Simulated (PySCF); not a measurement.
# PN (SMILES N#P): wB97X/aug-cc-pVTZ

Aim: the vertical singlet–triplet gap of PN at wB97X/aug-cc-pVTZ, from 2 runs. The job is set up through a Python script.

The calculation is run with PySCF 2.14.0.

4 further runs of the same task are left out: 4 set aside as unsound or not needed. Runs told in other sessions of the task aren't counted.

**The experiment to reproduce.**

NIST CCCBDB quotes, for the gas: dipole moment 2.75 D.

The runs below are set against these values where they give the same quantity.

### 1 The structure to begin with

PN has 2 atoms, charge 0, and is taken as a singlet. SMILES: `N#P`. Geometry: the measured bond length.

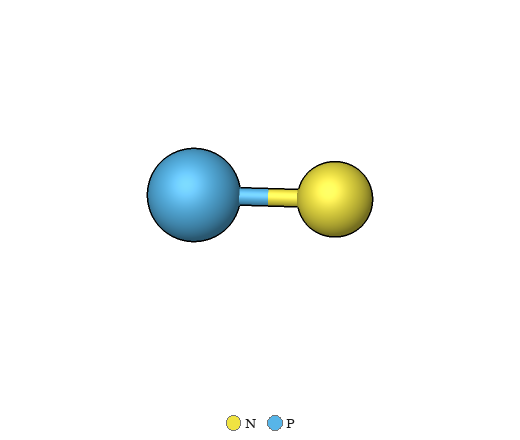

The structure, seen from a chosen angle (nitrogen yellow, phosphorus blue).

### 2 The energy at wB97X/aug-cc-pVTZ

The input, geometry.xyz:

```xyz
2
NP
N      0.000000     0.000000     0.000000
P      0.000000     0.000000     1.490866
```

The input, run.py:

```python
from pyscf import gto, dft

mol = gto.M(
    atom='geometry.xyz',
    verbose=3,
    charge=0,
    max_memory=1860,
    basis='aug-cc-pvtz',
)

ks = dft.RKS(mol, xc='wb97x')
ks.conv_tol = 1e-10
ks.grids.level = 5
ks.kernel()
if not ks.converged:
    ks = ks.newton().run(ks.mo_coeff, ks.mo_occ)

e_final = ks.e_tot
print('E = %.10f Eh' % e_final)
```

Launch:

```
$ OMP_NUM_THREADS=1 python run.py
```

Log:

```text
converged SCF energy = -396.069598824786
E = -396.0695988248 Eh
```

Wall time 11 s (1 thread of Arm Neoverse V2, shared host); peak memory 0.45 GiB.

### 3 The triplet at the same level

The input, job.py:

```python
from pyscf import gto, dft

mol = gto.M(
    atom=[
    ('N', (0.000000, 0.000000, 0.000000)),
    ('P', (0.000000, 0.000000, 1.490866)),
],
    max_memory=1860,
    basis='aug-cc-pvtz',
    spin=2,
    charge=0,
    verbose=4,
)

mf = dft.UKS(mol, xc='wb97x')
mf.grids.level = 5
mf.conv_tol = 1e-10
mf.kernel()
if not mf.converged:
    mf = mf.newton().run(mf.mo_coeff, mf.mo_occ)

energy = mf.e_tot
print('E(%s) = %.9f' % ('WB97X', energy))
```

Launch:

```
$ OMP_NUM_THREADS=1 python job.py
```

Log:

```text
PySCF version 2.14.0

[INPUT] num. atoms = 2
[INPUT] num. electrons = 22
[INPUT] charge = 0
[INPUT] spin (= nelec alpha-beta = 2S) = 2
[INPUT] symmetry False subgroup None
[INPUT] Mole.unit = angstrom
[INPUT] Symbol           X                Y                Z      unit          X                Y                Z       unit  Magmom
[INPUT]  1 N      0.000000000000   0.000000000000   0.000000000000 AA    0.000000000000   0.000000000000   0.000000000000 Bohr   0.0
[INPUT]  2 P      0.000000000000   0.000000000000   1.490866000000 AA    0.000000000000   0.000000000000   2.817328428426 Bohr   0.0

nuclear repulsion = 37.2693502612576
number of shells = 26
number of NR pGTOs = 133
number of NR cGTOs = 96
basis = aug-cc-pvtz
ecp = {}

[... 31 lines left out ...]
[... the frontier-level lines of each cycle are left out ...]
[... 3 lines left out ...]
[... 62 lines left out ...]
converged SCF energy = -395.923671437792  <S^2> = 2.0278989  2S+1 = 3.0185419
E(WB97X) = -395.923671438
```

It took 20 s on 1 thread of Arm Neoverse V2, shared host; peak memory 0.46 GiB.

### 4 What came out

Level: wB97X/aug-cc-pVTZ.

```
                                        quantity          value
                           singlet: total energy  -396.06960 Eh
                          singlet: dipole moment         2.96 D
                            singlet: HOMO energy      -11.81 eV
                            singlet: LUMO energy       -0.25 eV
                          singlet: HOMO–LUMO gap       11.56 eV
                           triplet: total energy  -395.92367 Eh
                          triplet: dipole moment         1.12 D
     triplet: HOMO energy (highest over α and β)       -7.50 eV
      triplet: LUMO energy (lowest over α and β)       -3.82 eV
                                   triplet: ⟨S²⟩          2.028
vertical energy of the triplet above the singlet       3.971 eV
```

What this shows: At this shape the triplet lies 3.97 eV (383 kJ/mol) above the singlet. At wB97X/aug-cc-pVTZ: Experiment gives 2.75 D for the dipole moment (NIST CCCBDB), so the computed value is 0.21 D (8 %) too high.
